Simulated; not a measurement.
**Run report: ZrZn, elastic-constant calculation (part 1 of 2)**

- system: ZrZn (2 atoms in the cell)
- method: DFT, r2SCAN, all-electron LAPW, scalar-relativistic; elastic constants from stresses of strained cells, no spin polarisation

The structure derives from an entry of the Crystallography Open Database. It belongs to a series of runs on one base structure; here: at 5 GPa.

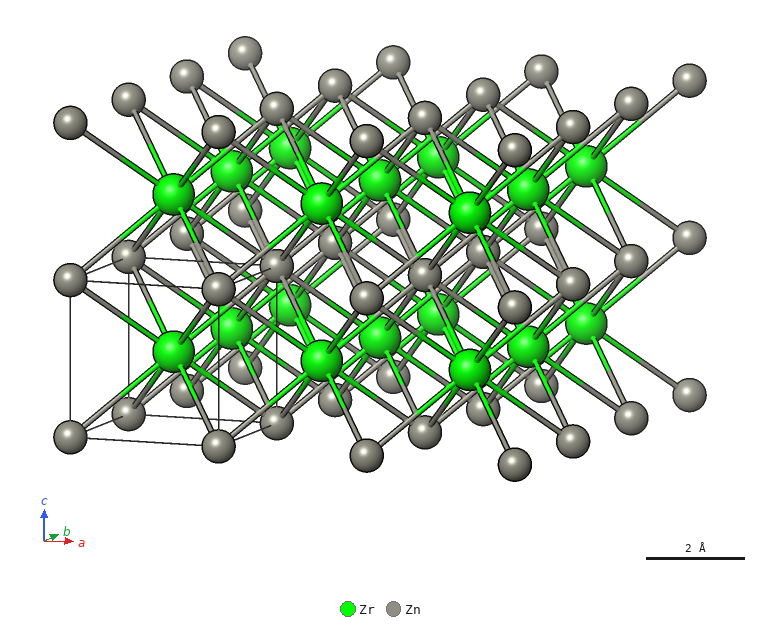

Figure 1. The structure (ball-and-stick view of the cell of the calculation, repeated 3 × 3 × 2, seen slightly off an axis). Near neighbours in the crystal (not all of them lie inside the picture): Zr has 8 Zn at 2.84 Å; Zn has 8 Zr at 2.84 Å.

Summary

| quantity | value |
| --- | --- |
| outcome | converged |
| space group (tolerance 0.01 Å) | Pm-3m (221) |
| electrons in bands (core shells apart) | 48 |
| free energy | −146824.3279 eV |
| Fermi energy | 16.362 eV |
| pressure | 4.99 GPa |
| largest force (length of the vector) | under 0.001 eV/Å |
| hardware | 1 thread of Intel Xeon (Sapphire Rapids), 64 GiB of memory available, shared host |
| wall time | 7 min |
| peak memory | 1.3 GiB |

Input
```yaml
crystal:
  lattice:
    - [3.27897222753, 0.0, 0.0]
    - [0.0, 3.27897222753, 0.0]
    - [0.0, 0.0, 3.27897222753]
  atoms:
    - { symbol: Zr, position: [0.5, 0.5, 0.5] }
    - { symbol: Zn, position: [0.0, 0.0, 0.0] }
kpoints:
  mp_grid: { grid: [14, 14, 14] }
scf:
  occupations: { method: fermi_dirac, width: 0.05 }
hamiltonian:
  xc: r2scan
  pseudopotentials: { kind: all_electron, lapw: { basis_error: 0.001 } }
elastic:
  mode: relaxed_ion
  stencil: two_point
  amplitude: 0.005
```

Launch command:
```bash
dft run input.yaml --threads 1 --pin off --max-ram 2560MiB --backend cpu --events-out ev --progress --plain --runs-dir out
```

Log
```
LAPW: plane waves up to 7.871 Å⁻¹, error target 1.0e-3 eV per atom; small_component_spin mean_spin; Zn in spheres of 1.398 Å, 20 of its electrons in bands, Dirac shells []; Zr in spheres of 1.357 Å, 28 of its electrons in bands, Dirac shells [] (how accurate: hamiltonian.pseudopotentials.lapw.basis_error, Limitations)
Engine: dft, x86_64-unknown-linux-gnu
Pseudopotentials: kind: all_electron
Pseudopotential: Zr, LAPW, valence charge 28, lapw/all_electron/scalar/gaussian/Zr, Koelling and Harmon's equation, gaussian nucleus
Pseudopotential: Zn, LAPW, valence charge 20, lapw/all_electron/scalar/gaussian/Zn, Koelling and Harmon's equation, gaussian nucleus
Functional definition: r2SCAN
  parameter k0 = 0.174
  parameter k1 = 0.065
  parameter a1 = 4.9479
  exchange = r2scan_x(k0 = k0, k1 = k1, a1 = a1)
  correlation = r2scan_c
Crystal: 2 atoms, lattice volume = 35.254 Å³
Basis set: ecut = 236.04517934505037 eV, 257 PW (Γ), exchange–correlation at level 3
Bands: 29, of which v1, the nominal top of the filled ones, is band 24 counted from 1 (23 counted from 0)
Symmetry: 48 space group operations
Space group: Pm-3m (ITA 221), of the structure as read, at distance tolerance 3.3e-5 Å
k-points: 120 of 2744
Non-local potential: Zr, projectors of the file, none
Non-local potential: Zn, projectors of the file, none
Initial density: superposition of atomic densities (chi_scale 0.1, normalization cell, long waves kept (reshape's long-wave potential 0.00 eV rms))
Initial wavefunctions: plane waves of lowest kinetic energy (no species holds an atomic orbital)
Functional: x = r2scan, c = r2scan; τ floored in thin density (d = 2e-4 eV/Å³)
iter 1 solved again at ethr=2.29e-4 eV; its pass at ethr=1.00e-1 eV (dr2=1.10e-1 eV) is discarded
SCF iter   1: F=—  HF=-146824.478873 eV  |F-HF|=—  |Δ(HF+E_count)|=         —  Δρ=1.98e-2  dr2=1.10e-1  dr2_τ=4.75e-1  ethr=2.29e-4  ⟨swp⟩=3.0  Hψ=22415  notcnv=0
preconditioner: auto → Kerker (q_TF=auto, 2.872 Å⁻¹)  [metal: Δε(μ)=0.088 eV  Ē_g=14.974 eV  σ=0.050 eV  W_gap=0.39  n_scr=18 (ndim 8)  ℏωp=29.3 eV  f_vac=0.000  D(μ)=0.34/eV (n_scr^D=0)]
SCF iter   2: F=—  HF=-146824.456246 eV  |F-HF|=—  |Δ(HF+E_count)|=   2.26e-2  Δρ=1.32e-2  dr2=8.93e-2  dr2_τ=1.51e0  ethr=2.29e-4  ⟨swp⟩=3.0  Hψ=11399  notcnv=0
SCF iter   3: F=—  HF=-146824.301991 eV  |F-HF|=—  |Δ(HF+E_count)|=   1.54e-1  Δρ=1.08e-2  dr2=4.30e-2  dr2_τ=1.42e-2  ethr=1.86e-4  ⟨swp⟩=2.0  Hψ=10734  notcnv=0
SCF iter   4: F=—  HF=-146824.323116 eV  |F-HF|=—  |Δ(HF+E_count)|=         —  Δρ=5.33e-3  dr2=1.23e-2  dr2_τ=6.11e-4  ethr=8.97e-5  ⟨swp⟩=2.0  Hψ=10686  notcnv=0
the basis was enlarged: its passes take 768.1 KiB over the memory plan, 1 of 1 planned eigensolver slots
iter 5 solved again at ethr=1.21e-6 eV; its pass at ethr=2.56e-5 eV (dr2=5.82e-4 eV) is discarded
SCF iter   5: F=—  HF=-146824.327886 eV  |F-HF|=—  |Δ(HF+E_count)|=   4.77e-3  Δρ=1.14e-3  dr2=5.82e-4  dr2_τ=5.24e-3  ethr=1.21e-6  ⟨swp⟩=2.0  Hψ=17708  notcnv=0
SCF iter   6: F=—  HF=-146824.327839 eV  |F-HF|=—  |Δ(HF+E_count)|=   4.65e-5  Δρ=3.92e-4  dr2=4.31e-5  dr2_τ=1.90e-4  ethr=1.21e-6  ⟨swp⟩=2.9  Hψ=10617  notcnv=0
SCF iter   7: F=—  HF=-146824.327854 eV  |F-HF|=—  |Δ(HF+E_count)|=   1.43e-5  Δρ=1.63e-4  dr2=7.29e-6  dr2_τ=2.06e-6  ethr=8.97e-8  ⟨swp⟩=2.4  Hψ=10410  notcnv=0
SCF iter   8: F=—  HF=-146824.327932 eV  |F-HF|=—  |Δ(HF+E_count)|=   7.85e-5  Δρ=4.14e-5  dr2=6.27e-7  dr2_τ=7.69e-7  ethr=1.52e-8  ⟨swp⟩=3.0  Hψ=11220  notcnv=0
SCF iter   9: F=—  HF=-146824.327932 eV  |F-HF|=—  |Δ(HF+E_count)|=   4.14e-8  Δρ=1.53e-5  dr2=9.94e-8  dr2_τ=4.85e-7  ethr=1.31e-9  ⟨swp⟩=2.0  Hψ=10347  notcnv=0
SCF iter  10: F=—  HF=-146824.327932 eV  |F-HF|=—  |Δ(HF+E_count)|=   2.57e-8  Δρ=3.51e-6  dr2=2.84e-9  dr2_τ=1.29e-9  ethr=2.07e-10  ⟨swp⟩=3.0  Hψ=10717  notcnv=0
SCF iter  11: F=—  HF=-146824.327932 eV  |F-HF|=—  |Δ(HF+E_count)|=   6.34e-9  Δρ=1.20e-6  dr2=5.66e-10  dr2_τ=4.06e-10  ethr=6.15e-12 (applied; sched 5.91e-12)  ⟨swp⟩=3.0  Hψ=10750  notcnv=0
SCF iter  12: F=—  HF=-146824.327932 eV  |F-HF|=—  |Δ(HF+E_count)|=   1.40e-9  Δρ=3.68e-7  dr2=1.03e-10  dr2_τ=6.72e-11  ethr=5.95e-12 (applied; sched 1.18e-12)  ⟨swp⟩=2.0  Hψ=10349  notcnv=0
SCF iter  13: F=—  HF=-146824.327932 eV  |F-HF|=—  |Δ(HF+E_count)|=  5.82e-11  Δρ=1.46e-7  dr2=1.09e-11  dr2_τ=4.54e-11  ethr=5.82e-12 (applied; sched 1.00e-12)  ⟨swp⟩=2.0  Hψ=10347  notcnv=0
SCF iter  14: F=—  HF=-146824.327932 eV  |F-HF|=—  |Δ(HF+E_count)|=  1.46e-10  Δρ=6.48e-8  dr2=2.56e-12  dr2_τ=7.14e-12  ethr=5.82e-12 (applied; sched 1.00e-12)  ⟨swp⟩=2.0  Hψ=10347  notcnv=0
SCF iter  15: F=—  HF=-146824.327932 eV  |F-HF|=—  |Δ(HF+E_count)|=  8.73e-11  Δρ=1.52e-8  dr2=7.28e-14  dr2_τ=2.36e-12  ethr=5.82e-12 (applied; sched 1.00e-12)  ⟨swp⟩=2.0  Hψ=10347  notcnv=0
SCF iter  16: F=—  HF=-146824.327932 eV  |F-HF|=—  |Δ(HF+E_count)|=  5.82e-11  Δρ=1.09e-8  dr2=1.15e-14  dr2_τ=1.64e-13  ethr=5.82e-12 (applied; sched 1.00e-12)  ⟨swp⟩=2.0  Hψ=10347  notcnv=0
SCF iter  17: F=-146824.327932 eV  HF=-146824.327932 eV  |F-HF|=1.46e-10  |Δ(HF+E_count)|=  5.82e-11  Δρ=9.42e-9  dr2=1.30e-15  dr2_τ=5.24e-15  ethr=5.82e-12 (applied; sched 1.00e-12)  ⟨swp⟩=2.0  Hψ=10347  notcnv=0
SCF 1 converged in 17 iterations: F = -146824.327932 eV  dr2 = 1.30e-15
Initial density: handed on by an earlier stage of this run
Initial wavefunctions: those handed on with the density
iter 1 solved again at ethr=6.25e-12 eV; its pass at ethr=1.00e-1 eV (dr2=3.00e-9 eV) is discarded
SCF iter   1: F=—  HF=-146824.327854 eV  |F-HF|=—  |Δ(HF+E_count)|=         —  Δρ=4.85e-6  dr2=5.83e-9  dr2_τ=3.41e-10  ethr=7.29e-12 (applied; sched 6.25e-12)  ⟨swp⟩=5.0  Hψ=19825  notcnv=0
preconditioner: auto → Kerker (q_TF=auto, 2.872 Å⁻¹)  [metal: Δε(μ)=0.066 eV  Ē_g=15.545 eV  σ=0.050 eV  W_gap=0.29  n_scr=18 (ndim 8)  ℏωp=29.3 eV  f_vac=0.000  D(μ)=0.35/eV (n_scr^D=0)]
SCF iter   2: F=—  HF=-146824.327932 eV  |F-HF|=—  |Δ(HF+E_count)|=   7.84e-5  Δρ=1.63e-6  dr2=4.77e-10  dr2_τ=4.04e-10  ethr=7.69e-12 (applied; sched 6.25e-12)  ⟨swp⟩=4.4  Hψ=13252  notcnv=0
SCF iter   3: F=—  HF=-146824.327932 eV  |F-HF|=—  |Δ(HF+E_count)|=   1.37e-9  Δρ=1.18e-6  dr2=2.54e-10  dr2_τ=5.22e-11  ethr=5.82e-12 (applied; sched 1.00e-12)  ⟨swp⟩=2.0  Hψ=10347  notcnv=0
SCF iter   4: F=—  HF=-146824.327932 eV  |F-HF|=—  |Δ(HF+E_count)|=   1.08e-9  Δρ=7.25e-7  dr2=1.20e-10  dr2_τ=1.72e-11  ethr=5.82e-12 (applied; sched 1.00e-12)  ⟨swp⟩=2.0  Hψ=10347  notcnv=0
SCF iter   5: F=—  HF=-146824.327932 eV  |F-HF|=—  |Δ(HF+E_count)|=  1.75e-10  Δρ=5.82e-7  dr2=8.23e-11  dr2_τ=3.30e-12  ethr=5.82e-12 (applied; sched 1.00e-12)  ⟨swp⟩=2.0  Hψ=10347  notcnv=0
SCF iter   6: F=—  HF=-146824.327932 eV  |F-HF|=—  |Δ(HF+E_count)|=  1.46e-10  Δρ=5.03e-7  dr2=6.23e-11  dr2_τ=3.83e-12  ethr=5.82e-12 (applied; sched 1.00e-12)  ⟨swp⟩=2.0  Hψ=10347  notcnv=0
SCF iter   7: F=—  HF=-146824.327932 eV  |F-HF|=—  |Δ(HF+E_count)|=  2.33e-10  Δρ=4.24e-7  dr2=4.46e-11  dr2_τ=2.64e-12  ethr=5.82e-12 (applied; sched 1.00e-12)  ⟨swp⟩=2.0  Hψ=10347  notcnv=0
SCF iter   8: F=—  HF=-146824.327932 eV  |F-HF|=—  |Δ(HF+E_count)|=  1.46e-10  Δρ=3.87e-7  dr2=3.72e-11  dr2_τ=2.12e-12  ethr=5.82e-12 (applied; sched 1.00e-12)  ⟨swp⟩=2.0  Hψ=10347  notcnv=0
SCF iter   9: F=—  HF=-146824.327932 eV  |F-HF|=—  |Δ(HF+E_count)|=  5.82e-11  Δρ=2.96e-7  dr2=2.17e-11  dr2_τ=1.25e-12  ethr=5.82e-12 (applied; sched 1.00e-12)  ⟨swp⟩=2.0  Hψ=10347  notcnv=0
SCF iter  10: F=-146824.327932 eV  HF=-146824.327932 eV  |F-HF|=8.73e-11  |Δ(HF+E_count)|=  2.62e-10  Δρ=7.10e-9  dr2=3.83e-15  dr2_τ=2.11e-15  ethr=5.82e-12 (applied; sched 1.00e-12)  ⟨swp⟩=2.0  Hψ=10347  notcnv=0
SCF 2 converged in 10 iterations: F = -146824.327932 eV  dr2 = 3.83e-15
Crystal: 2 atoms, lattice volume = 35.078 Å³
Basis set: ecut = 236.83528965258807 eV, 257 PW (Γ), exchange–correlation at level 3
Symmetry: 16 space group operations
k-points: 288 of 2744
Initial wavefunctions: plane waves of lowest kinetic energy (no species holds an atomic orbital; no wavefunctions were taken with the density)
iter 1 solved again at ethr=1.98e-7 eV; its pass at ethr=1.00e-1 eV (dr2=9.48e-5 eV) is discarded
SCF iter   1: F=—  HF=-146824.321895 eV  |F-HF|=—  |Δ(HF+E_count)|=         —  Δρ=3.90e-4  dr2=9.47e-5  dr2_τ=2.88e-5  ethr=1.98e-7  ⟨swp⟩=5.1  Hψ=66893  notcnv=0
preconditioner: auto → Kerker (q_TF=auto, 2.875 Å⁻¹)  [metal: Δε(μ)=0.025 eV  Ē_g=15.565 eV  σ=0.050 eV  W_gap=0.13  n_scr=18 (ndim 8)  ℏωp=29.4 eV  f_vac=0.000  D(μ)=0.35/eV (n_scr^D=0)]
SCF iter   2: F=—  HF=-146824.321957 eV  |F-HF|=—  |Δ(HF+E_count)|=   6.23e-5  Δρ=2.45e-4  dr2=3.88e-5  dr2_τ=4.58e-5  ethr=1.97e-7  ⟨swp⟩=2.0  Hψ=24838  notcnv=0
SCF iter   3: F=—  HF=-146824.321953 eV  |F-HF|=—  |Δ(HF+E_count)|=   4.07e-6  Δρ=1.76e-4  dr2=2.13e-5  dr2_τ=1.82e-5  ethr=8.08e-8  ⟨swp⟩=2.0  Hψ=24838  notcnv=0
SCF iter   4: F=—  HF=-146824.321947 eV  |F-HF|=—  |Δ(HF+E_count)|=   6.63e-6  Δρ=7.30e-5  dr2=3.90e-6  dr2_τ=4.47e-7  ethr=4.43e-8  ⟨swp⟩=2.0  Hψ=24845  notcnv=0
iter 5 solved again at ethr=4.17e-10 eV; its pass at ethr=8.12e-9 eV (dr2=2.00e-7 eV) is discarded
SCF iter   5: F=—  HF=-146824.321947 eV  |F-HF|=—  |Δ(HF+E_count)|=   2.62e-7  Δρ=1.83e-5  dr2=2.00e-7  dr2_τ=3.95e-7  ethr=4.17e-10  ⟨swp⟩=2.0  Hψ=42333  notcnv=0
SCF iter   6: F=—  HF=-146824.321947 eV  |F-HF|=—  |Δ(HF+E_count)|=   9.74e-8  Δρ=6.99e-6  dr2=1.33e-8  dr2_τ=1.86e-8  ethr=4.17e-10  ⟨swp⟩=3.0  Hψ=25845  notcnv=0
SCF iter   7: F=—  HF=-146824.321947 eV  |F-HF|=—  |Δ(HF+E_count)|=   1.84e-8  Δρ=2.44e-6  dr2=1.94e-9  dr2_τ=1.92e-9  ethr=2.78e-11  ⟨swp⟩=3.0  Hψ=26559  notcnv=0
SCF iter   8: F=—  HF=-146824.321947 eV  |F-HF|=—  |Δ(HF+E_count)|=   2.36e-9  Δρ=5.80e-7  dr2=1.74e-10  dr2_τ=2.26e-10  ethr=6.15e-12 (applied; sched 4.04e-12)  ⟨swp⟩=3.0  Hψ=26038  notcnv=0
SCF iter   9: F=—  HF=-146824.321947 eV  |F-HF|=—  |Δ(HF+E_count)|=  2.04e-10  Δρ=2.00e-7  dr2=1.37e-11  dr2_τ=9.60e-12  ethr=5.81e-12 (applied; sched 1.00e-12)  ⟨swp⟩=2.0  Hψ=24838  notcnv=0
SCF iter  10: F=—  HF=-146824.321947 eV  |F-HF|=—  |Δ(HF+E_count)|=  1.16e-10  Δρ=5.77e-8  dr2=1.35e-12  dr2_τ=2.96e-12  ethr=5.81e-12 (applied; sched 1.00e-12)  ⟨swp⟩=2.0  Hψ=24838  notcnv=0
SCF iter  11: F=—  HF=-146824.321947 eV  |F-HF|=—  |Δ(HF+E_count)|=  1.75e-10  Δρ=1.97e-8  dr2=1.94e-13  dr2_τ=2.49e-13  ethr=5.81e-12 (applied; sched 1.00e-12)  ⟨swp⟩=2.0  Hψ=24838  notcnv=0
SCF iter  12: F=—  HF=-146824.321947 eV  |F-HF|=—  |Δ(HF+E_count)|=  2.91e-11  Δρ=9.69e-9  dr2=7.65e-15  dr2_τ=2.22e-13  ethr=5.81e-12 (applied; sched 1.00e-12)  ⟨swp⟩=2.0  Hψ=24838  notcnv=0
SCF iter  13: F=-146824.321947 eV  HF=-146824.321947 eV  |F-HF|=8.73e-11  |Δ(HF+E_count)|=  2.33e-10  Δρ=9.27e-9  dr2=8.04e-15  dr2_τ=4.54e-14  ethr=5.81e-12 (applied; sched 1.00e-12)  ⟨swp⟩=2.0  Hψ=24838  notcnv=0
SCF 3 converged in 13 iterations: F = -146824.321947 eV  dr2 = 8.04e-15
Crystal: 2 atoms, lattice volume = 35.431 Å³
Basis set: ecut = 235.26162598161756 eV, 257 PW (Γ), exchange–correlation at level 3
iter 1 solved again at ethr=1.99e-7 eV; its pass at ethr=1.00e-1 eV (dr2=9.56e-5 eV) is discarded
```
